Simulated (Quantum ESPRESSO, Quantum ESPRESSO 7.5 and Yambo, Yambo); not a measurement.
**Beyond one shot: Diamond (Fd-3m, 2 atoms a cell)**

How far does self-consistency move the gap of Diamond (Fd-3m, 2 atoms a cell)?

Program: Quantum ESPRESSO 7.5 and Yambo 5.3.0. Level of theory: PBE and many-body steps on it, plane waves. Results are calculated unless marked as measured.

**Experimental background.**

- Gap 5.47 eV: experimental band gap used as input; bulk crystal (quoted in “Enhanced Electron Emission Performance and Air‐Surface Stability in ScO‐Terminated Diamond for Thermionic Energy Converters”, 2024, pmc:11600692).

- Gap 5.5 eV: band gap, experimental literature value; bulk crystal (quoted in “Fermi level pinning by defects can explain the large reported carbon 1s binding energy variations in diamond”, 2019, arxiv:1902.02958).

This is a report of a sequence of runs, with most program output left out.

### Step 1. The starting structure

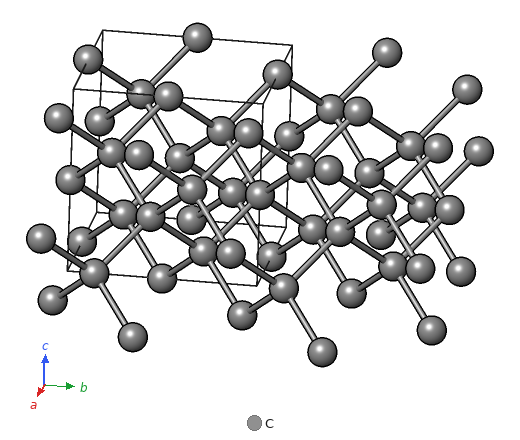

The starting structure, seen slightly off an axis (carbon grey). 2×2×1 cells are drawn. This picture shows the conventional cell, with its axes. Some periodic images of atoms are drawn too.

The cell and positions come from the Crystallography Open Database and are kept as given unless a step says otherwise.

### Step 2. Empty states on the mesh, 6×6×6 mesh, 29 bands

This step: Quantum ESPRESSO 7.5; DFT, PBE, plane waves, norm-conserving pseudopotentials.

The sums over transitions need many empty states on a uniform mesh; this step solves for them.

Contents of pw.in:

```
&control
  calculation = 'nscf'
  prefix = 'x'
  outdir = 'o'
  pseudo_dir = 'pseudo'
/
&system
  ibrav = 0
  nat = 2
  ntyp = 1
  ecutwfc = 74.0
  nbnd = 29
  force_symmorphic = .true.
/
&electrons
  conv_thr = 1e-9
  electron_maxstep = 80
  diago_full_acc = .true.
  diago_thr_init = 5e-6
/
ATOMIC_SPECIES
  C 12.011 C.upf
CELL_PARAMETERS angstrom
  -0.0000000000 1.7833700000 1.7833700000
  1.7833700000 -0.0000000000 1.7833700000
  1.7833700000 1.7833700000 0.0000000000
ATOMIC_POSITIONS crystal
  C 0.0000000000 0.0000000000 0.0000000000
  C 0.2500000000 0.2500000000 0.2500000000
K_POINTS automatic
  6 6 6 0 0 0
```

Run with:

```
$ OMP_NUM_THREADS=1 mpirun -n 4 pw.x -nk 4 -in pw.in > pw.out
```

Elapsed: 1.2 s, on 4 MPI ranks of Arm Neoverse V1, shared host; peak memory 0.05 GiB.

This step gave:

```
gap                                                           : 4.207 eV
k of the valence top                                          : 0, 0, 0
k of the conduction bottom                                    : 0, 0.3333, 0.3333
least direct gap                                              : 5.626 eV
k points computed                                             : 16
lowest point of the top converged band, above the valence top : 77.6833 eV
```

On this mesh the gap is 4.207 eV.

The density comes from a self-consistent run that is not shown.

### Step 3. Conversion and set-up

This step: Yambo 5.3.0; conversion and set-up on PBE, plane waves, norm-conserving pseudopotentials.

The states are converted to the many-body program's format and the q mesh is built.

Run with:

```
$ (cd o/x.save; p2y > p2y.log; mv SAVE ../..); yambo > setup.log
```

### Step 4. G0W0

G0W0 replaces the xc potential by the self-energy, built once from these orbitals. Only a window of levels is corrected, while the sums run over the empty bands that the input names.

This step: G0W0 on PBE, plane waves, norm-conserving pseudopotentials.

Contents of gw1.in:

```
HF_and_locXC
gw0
dyson
ppa
em1d
rim_cut
RandQpts= 1000000
RandGvec= 1 RL
EXXRLvcs= 74 Ry
VXCRLvcs= 296 Ry
Chimod= "HARTREE"
% BndsRnXp
 1 | 29 |
%
NGsBlkXp= 9.5 Ry
% LongDrXp
 1 | 1 | 1 |
%
% GbndRnge
 1 | 29 |
%
DysSolver= "n"
ExtendOut
PPAPntXp= 27.21138 eV
% QPkrange
 1 | 16 | 2 | 8 |
%
```

Run with:

```
$ OMP_NUM_THREADS=1 mpirun -n 4 yambo -F gw1.in -J gw1 -C gw1 > gw1.log
```

Numbers from this step:

| Quantity | Value |
| --- | --- |
| G0W0 gap on the mesh | 5.455 eV |
| starting gap on the mesh | 4.207 eV |
| k of the valence top | 0, 0, 0 |
| k of the conduction bottom | 0, 0.3333, 0.3333 |
| least direct G0W0 gap on the computed points | 7.368 eV |
| Z at the valence top | 0.8331 |
| Z at the conduction bottom | 0.842 |

The gap on the mesh goes from 4.21 eV to 5.46 eV, a correction of +1.25 eV.

### Step 5. evGW0, cycle 1

This step: evGW0 on PBE, plane waves, norm-conserving pseudopotentials.

gw2.in, as its differences from gw1.in of step 4:

```diff
@@ -27 +27,2 @@
 %
+GfnQPdb= "E < ./gw1/ndb.QP"
```

Run with:

```
$ OMP_NUM_THREADS=1 mpirun -n 4 yambo -F gw2.in -J gw2,gw1_W -C gw2 > gw2.log
```

This step gave:

```
quasiparticle gap on the mesh                         : 5.591 eV
gap of the density functional on the mesh             : 4.207 eV
k of the valence top                                  : 0, 0, 0
k of the conduction bottom                            : 0, 0.3333, 0.3333
least direct quasiparticle gap on the computed points : 7.553 eV
Z at the valence top                                  : 0.8379
Z at the conduction bottom                            : 0.8518
```

Against G0W0 in Yambo (6×6×6 mesh, 29 bands, screening to 129.3 eV, Godby-Needs plasmon pole), the gap moves by +0.135 eV.

The program's own table gives 5.776 eV, which is too large where the input levels are shifted: this version takes Σc at the unshifted level E₀, yet steps from the shifted one. The value above is the Newton step from E₀, E₀ + Z(Σc + Σx − Vxc), rebuilt from the printed columns.

### Step 6. evGW0, cycle 2

The corrected levels of the last cycle go back in.

gw3.in, as its differences from gw2.in of step 5:

```diff
@@ -27,2 +27,2 @@
 %
-GfnQPdb= "E < ./gw1/ndb.QP"
+GfnQPdb= "E < ./gw2_fix/ndb.QP"
```

Run with:

```
$ OMP_NUM_THREADS=1 mpirun -n 4 yambo -F gw3.in -J gw3,gw1_W -C gw3 > gw3.log
```

Numbers from this step:

| Property | Result |
| --- | --- |
| quasiparticle gap on the mesh | 5.607 eV |
| gap of the density functional on the mesh | 4.207 eV |
| k of the valence top | 0, 0, 0 |
| k of the conduction bottom | 0, 0.3333, 0.3333 |
| least direct quasiparticle gap on the computed points | 7.575 eV |

Against the cycle before, the gap moves by +0.016 eV.

The program's own table gives 5.810 eV, which is too large where the input levels are shifted: this version takes Σc at the unshifted level E₀, yet steps from the shifted one. The value above is the Newton step from E₀, E₀ + Z(Σc + Σx − Vxc), rebuilt from the printed columns.

### Step 7. evGW0, cycle 3

gw4.in, as its differences from gw3.in of step 6:

```diff
@@ -27,2 +27,2 @@
 %
-GfnQPdb= "E < ./gw2_fix/ndb.QP"
+GfnQPdb= "E < ./gw3_fix/ndb.QP"
```

Run with:

```
$ OMP_NUM_THREADS=1 mpirun -n 4 yambo -F gw4.in -J gw4,gw1_W -C gw4 > gw4.log
```

Numbers from this step:

```
quasiparticle gap on the mesh                         : 5.610 eV
gap of the density functional on the mesh             : 4.207 eV
k of the valence top                                  : 0, 0, 0
k of the conduction bottom                            : 0, 0.3333, 0.3333
least direct quasiparticle gap on the computed points : 7.578 eV
```

Against the cycle before, the gap moves by +0.002 eV.

The program's own table gives 5.815 eV, which is too large where the input levels are shifted: this version takes Σc at the unshifted level E₀, yet steps from the shifted one. The value above is the Newton step from E₀, E₀ + Z(Σc + Σx − Vxc), rebuilt from the printed columns.

### Step 8. evGW, cycle 1

This step: evGW on PBE, plane waves, norm-conserving pseudopotentials.

gw5.in, as its differences from gw4.in of step 7:

```diff
@@ -27,2 +27,3 @@
 %
-GfnQPdb= "E < ./gw3_fix/ndb.QP"
+GfnQPdb= "E < ./gw1/ndb.QP"
+XfnQPdb= "E < ./gw1/ndb.QP"
```

Run with:

```
$ OMP_NUM_THREADS=1 mpirun -n 4 yambo -F gw5.in -J gw5 -C gw5 > gw5.log
```

This step gave:

```
quasiparticle gap on the mesh                         : 5.778 eV
gap of the density functional on the mesh             : 4.207 eV
k of the valence top                                  : 0, 0, 0
k of the conduction bottom                            : 0, 0.3333, 0.3333
least direct quasiparticle gap on the computed points : 7.750 eV
```

Against G0W0 in Yambo (6×6×6 mesh, 29 bands, screening to 129.3 eV, Godby-Needs plasmon pole), the gap moves by +0.323 eV.

The program's own table gives 5.949 eV, which is too large where the input levels are shifted: this version takes Σc at the unshifted level E₀, yet steps from the shifted one. The value above is the Newton step from E₀, E₀ + Z(Σc + Σx − Vxc), rebuilt from the printed columns.

### Step 9. evGW, cycle 2

gw6.in, as its differences from gw5.in of step 8:

```diff
@@ -27,3 +27,3 @@
 %
-GfnQPdb= "E < ./gw1/ndb.QP"
-XfnQPdb= "E < ./gw1/ndb.QP"
+GfnQPdb= "E < ./gw5_fix/ndb.QP"
+XfnQPdb= "E < ./gw5_fix/ndb.QP"
```

Run with:

```
$ OMP_NUM_THREADS=1 mpirun -n 4 yambo -F gw6.in -J gw6 -C gw6 > gw6.log
```

Numbers from this step:

| Property | Result |
| --- | --- |
| quasiparticle gap on the mesh | 5.862 eV |
| gap of the density functional on the mesh | 4.207 eV |
| k of the valence top | 0, 0, 0 |
| k of the conduction bottom | 0, 0.3333, 0.3333 |
| least direct quasiparticle gap on the computed points | 7.845 eV |

Against the cycle before, the gap moves by +0.084 eV.

The program's own table gives 6.069 eV, which is too large where the input levels are shifted: this version takes Σc at the unshifted level E₀, yet steps from the shifted one. The value above is the Newton step from E₀, E₀ + Z(Σc + Σx − Vxc), rebuilt from the printed columns.

### Step 10. evGW, cycle 3

gw7.in, as its differences from gw6.in of step 9:

```diff
@@ -27,3 +27,3 @@
 %
-GfnQPdb= "E < ./gw5_fix/ndb.QP"
-XfnQPdb= "E < ./gw5_fix/ndb.QP"
+GfnQPdb= "E < ./gw6_fix/ndb.QP"
+XfnQPdb= "E < ./gw6_fix/ndb.QP"
```

Run with:

```
$ OMP_NUM_THREADS=1 mpirun -n 4 yambo -F gw7.in -J gw7 -C gw7 > gw7.log
```

This step gave:

| Property | Result |
| --- | --- |
| quasiparticle gap on the mesh | 5.884 eV |
| gap of the density functional on the mesh | 4.207 eV |
| k of the valence top | 0, 0, 0 |
| k of the conduction bottom | 0, 0.3333, 0.3333 |
| least direct quasiparticle gap on the computed points | 7.870 eV |

Against the cycle before, the gap moves by +0.022 eV.

The program's own table gives 6.100 eV, which is too large where the input levels are shifted: this version takes Σc at the unshifted level E₀, yet steps from the shifted one. The value above is the Newton step from E₀, E₀ + Z(Σc + Σx − Vxc), rebuilt from the printed columns.

### Step 11. evGW, cycle 4

gw8.in, as its differences from gw7.in of step 10:

```diff
@@ -27,3 +27,3 @@
 %
-GfnQPdb= "E < ./gw6_fix/ndb.QP"
-XfnQPdb= "E < ./gw6_fix/ndb.QP"
+GfnQPdb= "E < ./gw7_fix/ndb.QP"
+XfnQPdb= "E < ./gw7_fix/ndb.QP"
```

Run with:

```
$ OMP_NUM_THREADS=1 mpirun -n 4 yambo -F gw8.in -J gw8 -C gw8 > gw8.log
```

This step gave:

- quasiparticle gap on the mesh: 5.890 eV
- gap of the density functional on the mesh: 4.207 eV
- k of the valence top: 0, 0, 0
- k of the conduction bottom: 0, 0.3333, 0.3333
- least direct quasiparticle gap on the computed points: 7.877 eV

Against the cycle before, the gap moves by +0.006 eV.

The program's own table gives 6.109 eV, which is too large where the input levels are shifted: this version takes Σc at the unshifted level E₀, yet steps from the shifted one. The value above is the Newton step from E₀, E₀ + Z(Σc + Σx − Vxc), rebuilt from the printed columns.

### Step 12. Side by side

```csv
run,mesh,bands,screening cutoff (eV),DFT gap (eV),gap on the mesh (eV),direct (eV)
G0W0,6×6×6,29,129.3,4.207,5.455,7.368
"evGW0, cycle 1",6×6×6,29,129.3,4.207,5.591,7.553
"evGW0, cycle 2",6×6×6,29,129.3,4.207,5.607,7.575
"evGW0, cycle 3",6×6×6,29,129.3,4.207,5.610,7.578
"evGW, cycle 1",6×6×6,29,129.3,4.207,5.778,7.750
"evGW, cycle 2",6×6×6,29,129.3,4.207,5.862,7.845
"evGW, cycle 3",6×6×6,29,129.3,4.207,5.884,7.870
"evGW, cycle 4",6×6×6,29,129.3,4.207,5.890,7.877
```

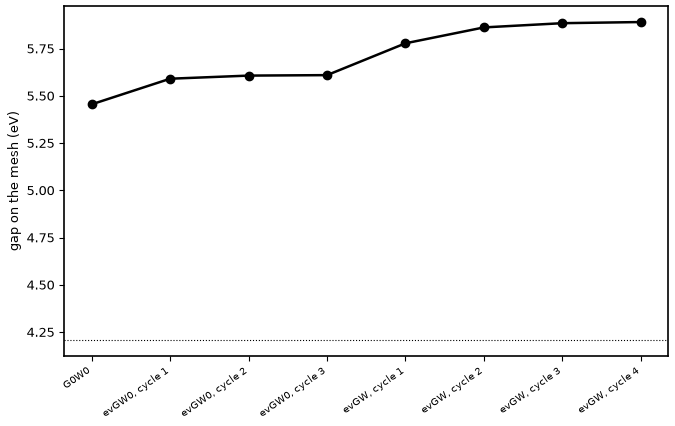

The gap through the cycles; the dotted line is the starting gap.

### Step 13. What came out

| Item | Value |
| --- | --- |
| G0W0 | 5.455 eV |
| evGW0, cycle 1 | 5.591 eV |
| evGW0, cycle 2 | 5.607 eV |
| evGW0, cycle 3 | 5.610 eV |
| evGW, cycle 1 | 5.778 eV |
| evGW, cycle 2 | 5.862 eV |
| evGW, cycle 3 | 5.884 eV |
| evGW, cycle 4 | 5.890 eV |
| known limits | not at the basis limit; coarse k mesh |

**Reading.** evGW0 ends at 5.61 eV, +0.15 eV from G0W0, after 3 cycles; the last moved the gap by 0.002 eV. evGW ends at 5.89 eV, +0.44 eV from G0W0, after 4 cycles; the last moved the gap by 0.006 eV. Against experiment, by evGW, cycle 4: the gap of 5.89 eV lies +0.42 eV from the measured 5.47 eV (kind not stated, quoted 2024); the gap of 5.89 eV lies +0.39 eV from the measured 5.5 eV (kind not stated, quoted 2019). These are gaps on the mesh, at modest bands and cutoff. The calculation has static nuclei and no excitons; a measured gap holds zero-point and thermal motion, which mostly lowers it. Bands and cutoff are finite, so the gap is not at the basis limit. The miss can reach some tenths of an eV and take either sign; the mesh is an error of its own. The 6×6×6 mesh is coarse for this cell, which bears on the long-range parts of exchange and screening.

[Paths, hosts, dates, memory and timing lines, banners, echoed tables and standing remarks are left out of the program output.]

[Logs are printed without paths, hosts, clocks, repeated set-up lines and the standing remarks that a program may print on its own settings, such as how far it seeks lower states.]

[Runs of the session that timed out or met a known fault of the program may be left out.]

[Hosts, paths, dates, database ids (printed as entryN), source tags and the programs' standing remarks are cut or masked in the printed files.]
